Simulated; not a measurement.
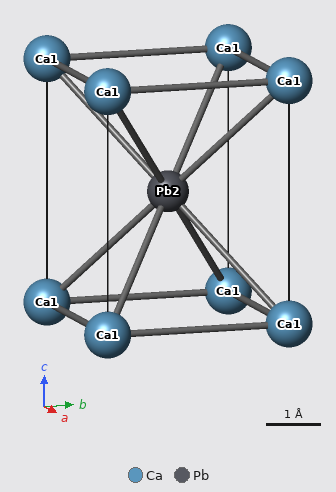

Fig. 1: The structure (ball-and-stick view of the cell of the calculation, seen slightly off an axis; atoms are numbered from 1 in the order of the input). Near neighbours in the crystal (not all of them lie inside the picture): Ca has 4 Ca at 3.60 Å and 8 Pb at 3.45 Å; Pb has 8 Ca at 3.45 Å and 4 Pb at 3.60 Å.

**CaPb: phonon calculation**

The run: phonon calculation of CaPb (P4/mmm, 2 atoms in the cell). Method and program: DFT PBE, scalar-relativistic, plane waves, PAW, no spin polarisation.

The structure derives from a Materials Project entry. Figures and captions count atoms from 1; the log counts them from 0 in places.

**Input**
```yaml
crystal:
  lattice:
    - [3.6007580224, 0.0, 0.0]
    - [0.0, 3.6007580224, 0.0]
    - [0.0, 0.0, 4.660152094]
  atoms:
    - { symbol: Ca, position: [0.0, 0.0, 0.0] }
    - { symbol: Pb, position: [0.5, 0.5, 0.5] }
basis:
  ecutwfc: 420
kpoints:
  mp_grid: { grid: [12, 12, 10] }
hamiltonian:
  xc: pbe
scf:
  occupations: { method: gaussian, width: 0.15 }
output:
  eigenvalues: true
phonons:
  method: fd
  supercell: [1, 1, 1]
  amplitude: 0.02
  eigenvectors: true
  dielectric: false
```

Hardware: 1 thread of Arm Neoverse V2, 24 GiB of memory available, shared host.

Launched with:
```bash
dft run input.yaml --threads 1 --pin off --max-ram 2048MiB --backend cpu --events-out ev --progress --plain --runs-dir out
```

**Output**
```
Engine: dft, aarch64-unknown-linux-gnu
Pseudopotentials: kind: paw
Pseudopotential: Ca, paw, valence charge 10, recommended cutoff 420 eV (normal), Ca.paw
Pseudopotential: Pb, paw, valence charge 14, recommended cutoff 420 eV (normal), Pb.paw
Functional definition: PBE
  parameter kappa = 0.804
  parameter beta = 0.06672455060314922
  exchange = pbe_x(kappa = kappa, mu = beta*pi^2/3)
  correlation = pbe_c(beta = beta)
Crystal: 2 atoms, lattice volume = 60.421 Å³
Basis set: ecut = 420 eV, 1175 PW (Γ), exchange–correlation on 50×50×64 points (8 copies of the dense FFT grid, shifted against one another)
Bands: 16, of which v1, the nominal top of the filled ones, is band 12 counted from 1 (11 counted from 0)
Symmetry: 16 space group operations
k-points: 168 of 1440
Non-local potential: Ca, projectors of the file, l = 0: 3, l = 1: 2, l = 2: 2
Non-local potential: Pb, projectors of the file, l = 0: 2, l = 1: 2, l = 2: 2, l = 3: 2
PAW form: soft (Blöchl's): semilocal exchange-correlation on the pseudo side does not see the compensation charge
PAW one-centre angular grid: Ca, 110 points (default); XC on 64 Gauss nodes
PAW one-centre angular grid: Pb, 590 points (default); XC on 64 Gauss nodes
Initial density: superposition of atomic densities (neutral atoms: chi_scale 0, normalization atom), corrected by the library's trained network
Initial wavefunctions: pseudopotential atomic-orbital guess
Functional: x = pbe(κ = 0.804, μ = 0.2195149727645171), c = pbe(β = 0.06672455060314922)
SCF iter   1: F=—  HF=-13724.332472 eV  |F-HF|=—  |Δ(HF+E_count)|=         —  Δρ=1.18e-3  dr2=1.44e-3  ethr=1.77e-3  ⟨swp⟩=7.2  Hψ=16549  notcnv=0
preconditioner: auto → Kerker (q_TF=auto, 2.339 Å⁻¹)  [metal: Δε(μ)=0.034 eV  Ē_g=14.076 eV  σ=0.150 eV  W_gap=0.13  n_scr=14 (ndim 8)  ℏωp=19.1 eV  f_vac=0.000  D(μ)=0.64/eV (n_scr^D=2)]
SCF iter   2: F=—  HF=-13724.333190 eV  |F-HF|=—  |Δ(HF+E_count)|=   7.19e-4  Δρ=7.65e-4  dr2=7.78e-4  ethr=5.98e-6  ⟨swp⟩=2.9  Hψ=6116  notcnv=0
SCF iter   3: F=—  HF=-13724.333114 eV  |F-HF|=—  |Δ(HF+E_count)|=   7.63e-5  Δρ=2.77e-4  dr2=1.28e-4  ethr=3.24e-6  ⟨swp⟩=2.0  Hψ=3086  notcnv=0
SCF iter   4: F=—  HF=-13724.333074 eV  |F-HF|=—  |Δ(HF+E_count)|=   3.99e-5  Δρ=7.65e-5  dr2=3.15e-6  ethr=5.34e-7  ⟨swp⟩=2.0  Hψ=3202  notcnv=0
SCF iter   5: F=—  HF=-13724.333054 eV  |F-HF|=—  |Δ(HF+E_count)|=   1.99e-5  Δρ=2.76e-5  dr2=5.23e-7  ethr=1.31e-8  ⟨swp⟩=2.8  Hψ=4476  notcnv=0
SCF iter   6: F=—  HF=-13724.333055 eV  |F-HF|=—  |Δ(HF+E_count)|=   1.18e-6  Δρ=4.69e-6  dr2=1.44e-8  ethr=2.18e-9  ⟨swp⟩=2.9  Hψ=4741  notcnv=0
SCF iter   7: F=—  HF=-13724.333056 eV  |F-HF|=—  |Δ(HF+E_count)|=   8.89e-9  Δρ=1.39e-6  dr2=1.81e-9  ethr=5.98e-11  ⟨swp⟩=2.1  Hψ=3142  notcnv=0
SCF iter   8: F=-13724.333056 eV  HF=-13724.333056 eV  |F-HF|=7.28e-11  |Δ(HF+E_count)|=  2.42e-10  Δρ=4.15e-7  dr2=1.77e-10  ethr=4.17e-12  ⟨swp⟩=4.7  Hψ=10519  notcnv=0
SCF 1 converged in 8 iterations: F = -13724.333056 eV  dr2 = 1.77e-10
  greatest PAW one-centre occupation: 0.995 electrons in one spin orbital (limit 2), on the Ca atom at site 0 (counted from 0), in its partial waves of l = 0
Symmetry: 2 space group operations
k-points: 398 of 1440 (time reversal used)
Initial density: handed on by an earlier stage of this run
Initial wavefunctions: those handed on with the density
iter 1 solved again at ethr=4.79e-6 eV; its pass at ethr=3.10e-3 eV (dr2=1.15e-3 eV) is discarded
SCF iter   1: F=—  HF=-13724.333070 eV  |F-HF|=—  |Δ(HF+E_count)|=         —  Δρ=1.07e-3  dr2=1.19e-3  ethr=4.79e-6  ⟨swp⟩=1.6  Hψ=46384  notcnv=0  defer=6
preconditioner: auto → Kerker (q_TF=auto, 2.339 Å⁻¹)  [metal: Δε(μ)=0.023 eV  Ē_g=14.066 eV  σ=0.150 eV  W_gap=0.09  n_scr=14 (ndim 8)  ℏωp=19.1 eV  f_vac=0.000  D(μ)=0.66/eV (n_scr^D=2)]
SCF iter   2: F=—  HF=-13724.332795 eV  |F-HF|=—  |Δ(HF+E_count)|=   2.75e-4  Δρ=5.83e-4  dr2=4.13e-4  ethr=4.79e-6  ⟨swp⟩=1.2  Hψ=6733  notcnv=0  defer=6
SCF iter   3: F=—  HF=-13724.332665 eV  |F-HF|=—  |Δ(HF+E_count)|=   1.31e-4  Δρ=1.17e-4  dr2=2.19e-5  ethr=1.72e-6  ⟨swp⟩=2.1  Hψ=10556  notcnv=0  defer=6
SCF iter   4: F=—  HF=-13724.332640 eV  |F-HF|=—  |Δ(HF+E_count)|=   2.46e-5  Δρ=3.52e-5  dr2=9.09e-7  ethr=9.13e-8  ⟨swp⟩=2.2  Hψ=9056  notcnv=0  defer=6
SCF iter   5: F=—  HF=-13724.332641 eV  |F-HF|=—  |Δ(HF+E_count)|=   1.37e-6  Δρ=6.34e-6  dr2=2.62e-8  ethr=3.79e-9  ⟨swp⟩=2.3  Hψ=8724  notcnv=0  defer=6
SCF iter   6: F=—  HF=-13724.332641 eV  |F-HF|=—  |Δ(HF+E_count)|=   1.83e-8  Δρ=1.46e-6  dr2=1.38e-9  ethr=1.09e-10  ⟨swp⟩=2.1  Hψ=10543  notcnv=0  defer=6
SCF iter   7: F=-13724.332641 eV  HF=-13724.332641 eV  |F-HF|=4.55e-11  |Δ(HF+E_count)|=  9.93e-10  Δρ=3.72e-7  dr2=7.74e-11  ethr=1.00e-12  ⟨swp⟩=5.0  Hψ=23488  notcnv=0
SCF 2 converged in 7 iterations: F = -13724.332641 eV  dr2 = 7.74e-11
iter 1 solved again at ethr=2.20e-6 eV; its pass at ethr=3.10e-3 eV (dr2=5.27e-4 eV) is discarded
SCF iter   1: F=—  HF=-13724.332773 eV  |F-HF|=—  |Δ(HF+E_count)|=         —  Δρ=9.11e-4  dr2=4.14e-4  ethr=2.20e-6  ⟨swp⟩=2.0  Hψ=45277  notcnv=0  defer=5
SCF iter   2: F=—  HF=-13724.332694 eV  |F-HF|=—  |Δ(HF+E_count)|=   7.91e-5  Δρ=5.33e-4  dr2=1.37e-4  ethr=1.72e-6  ⟨swp⟩=1.0  Hψ=6341  notcnv=0  defer=5
SCF iter   3: F=—  HF=-13724.332663 eV  |F-HF|=—  |Δ(HF+E_count)|=   3.10e-5  Δρ=6.79e-5  dr2=4.50e-6  ethr=5.71e-7  ⟨swp⟩=2.0  Hψ=9428  notcnv=0  defer=5
SCF iter   4: F=—  HF=-13724.332641 eV  |F-HF|=—  |Δ(HF+E_count)|=   2.18e-5  Δρ=1.94e-5  dr2=5.53e-7  ethr=1.87e-8  ⟨swp⟩=2.1  Hψ=7935  notcnv=0  defer=5
SCF iter   5: F=—  HF=-13724.332641 eV  |F-HF|=—  |Δ(HF+E_count)|=   2.00e-8  Δρ=5.08e-6  dr2=1.84e-8  ethr=2.31e-9  ⟨swp⟩=2.4  Hψ=8991  notcnv=0  defer=5
SCF iter   6: F=—  HF=-13724.332641 eV  |F-HF|=—  |Δ(HF+E_count)|=   2.23e-9  Δρ=1.12e-6  dr2=1.33e-9  ethr=7.66e-11  ⟨swp⟩=3.0  Hψ=10571  notcnv=0  defer=5
SCF iter   7: F=-13724.332641 eV  HF=-13724.332641 eV  |F-HF|=1.46e-11  |Δ(HF+E_count)|=  8.37e-11  Δρ=3.30e-7  dr2=3.86e-11  ethr=1.00e-12  ⟨swp⟩=3.0  Hψ=26756  notcnv=0
SCF 3 converged in 7 iterations: F = -13724.332641 eV  dr2 = 3.86e-11
SCF converged after 8 iterations
Free energy (F): -13724.333056 eV
Harris-Foulkes:  -13724.333056 eV  (|F-HF|=7.28e-11)
Internal energy: -13724.325633 eV  (E = F + TS)
E sigma→0 (E₀):  -13724.329344 eV
Entropy (-TS):   -0.007422 eV (-3.711 meV/atom)
Fermi energy:    9.222364 eV
--- Per-component energies (eV) ---
  E_band       = -186.973843
  E_kinetic    = 568.726879
  E_local      = -1800.897869  (includes V_loc(G=0)·N_el)
  E_nonlocal   = 413.005581
  E_hartree    = 669.679170
  E_xc         = -357.571674
  E_vxc        = -303.373297  (∫ρ·V_xc dr)
  E_paw        = -11266.510276  (= ΣΔE_a)
  E_vpaw       = -403.793498  (= ΣTr[D̂ρ^β])
  E_aug_tail   = 0.000045  (compensation charges beyond the density's cutoff)
  E_ewald      = -1950.757489
  E_smearing   = -0.007422  (= −TS)
  E_closure    = -0.000000  (closes the sum)
  Σ components = -13724.333056   (vs F -13724.333056, Δ=0.00e0)
--- Forces (eV/Å), atoms counted from 1 ---
  atom   1  Ca    -0.00000000     0.00000000     0.00000000
  atom   2  Pb     0.00000000     0.00000000     0.00000000
  max |Σ_I F_I| component: 1.25e-29 eV/Å
--- Band table (eV; the first three rows and the last of 168) ---
  k-point 0: bands = ["-32.4256", "-13.4180", "-13.3774", "-13.3774", "-7.5169", "-7.3524", "-7.3118", "-7.2949", "-7.2949", "-0.6391", "8.5637", "9.1769", "10.3917", "12.4594", "12.4594", "12.8226"]
  k-point 1: bands = ["-32.4255", "-13.4200", "-13.3774", "-13.3774", "-7.5167", "-7.3506", "-7.3118", "-7.2947", "-7.2947", "-0.5943", "7.7020", "10.0007", "10.3990", "12.1211", "12.1211", "13.0563"]
  k-point 2: bands = ["-32.4254", "-13.4251", "-13.3776", "-13.3776", "-7.5164", "-7.3458", "-7.3116", "-7.2941", "-7.2941", "-0.4706", "6.6908", "10.4186", "10.8576", "11.7236", "11.7236", "13.5301"]
  k-point 167: bands = ["-32.3978", "-13.5309", "-13.5309", "-13.3931", "-7.4479", "-7.3566", "-7.3566", "-7.2148", "-7.2022", "2.7110", "7.1515", "7.1515", "7.6051", "12.4392", "12.4862", "12.4862"]
--- Phonons: 2 displaced members + reference (amplitude 0.02 Å, Σ member SCF iterations 14) ---
  symmetry images taken by strict's conditions (phonons.symmetry_images: auto; settled by no image being taken that strict refuses)
  ASR residual: 2.435e-4 → 0.000e0 eV/Å²; symmetrization residual: 7.094e-5 eV/Å²
  largest component of a force at the reference: 1.3e-29 eV/Å
  ASR residual per site (eV/Å²): 2.43e-4 4.78e-5
  Γ frequencies (cm⁻¹): 0.00 0.00 0.00 113.63 113.63 156.50
  density of states and harmonic sums: on the 17×17×13 q-mesh, interpolated from the force constants of a 1×1×1 supercell (no non-analytic term)
  largest difference from the sums on the solved wave vectors: F 7.21e-1 eV, S 9.80e-4 and C_V 2.58e-4 eV/K
  zero-point energy: 0.030851 eV/cell   skipped modes (ω ≤ 0): 3   left out of the sums: 1.33e-4 of the cell's modes: C_V's classical limit lies that fraction below 3 k_B per atom; for a crystal, a wire or a layer, F and S can be off by more, and a phonons.interpolated_qmesh denser along its periods is the remedy for the sampling
```

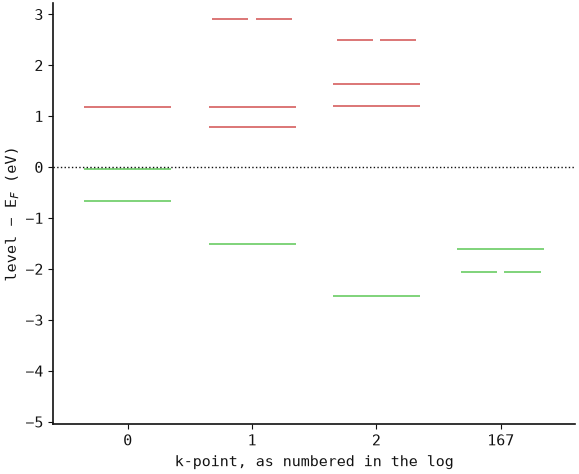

Fig. 2: Kohn–Sham levels near the Fermi level (dotted) at the few k-points that the log prints; levels within 0.02 eV of each other stand side by side. The system is metallic on the full mesh.

**Results in brief**

- outcome: converged
- space group (tolerance 0.01 Å): P4/mmm (123)
- electrons treated: 24
- free energy: −13724.3331 eV
- Fermi energy: 9.222 eV
- gap on the k-point mesh: none (metallic)
- largest force (length of the vector): under 0.001 eV/Å
- wall time: 64 s
- peak memory: 0.7 GiB

**Notes**

Spin–orbit coupling is left out, which matters for Pb.
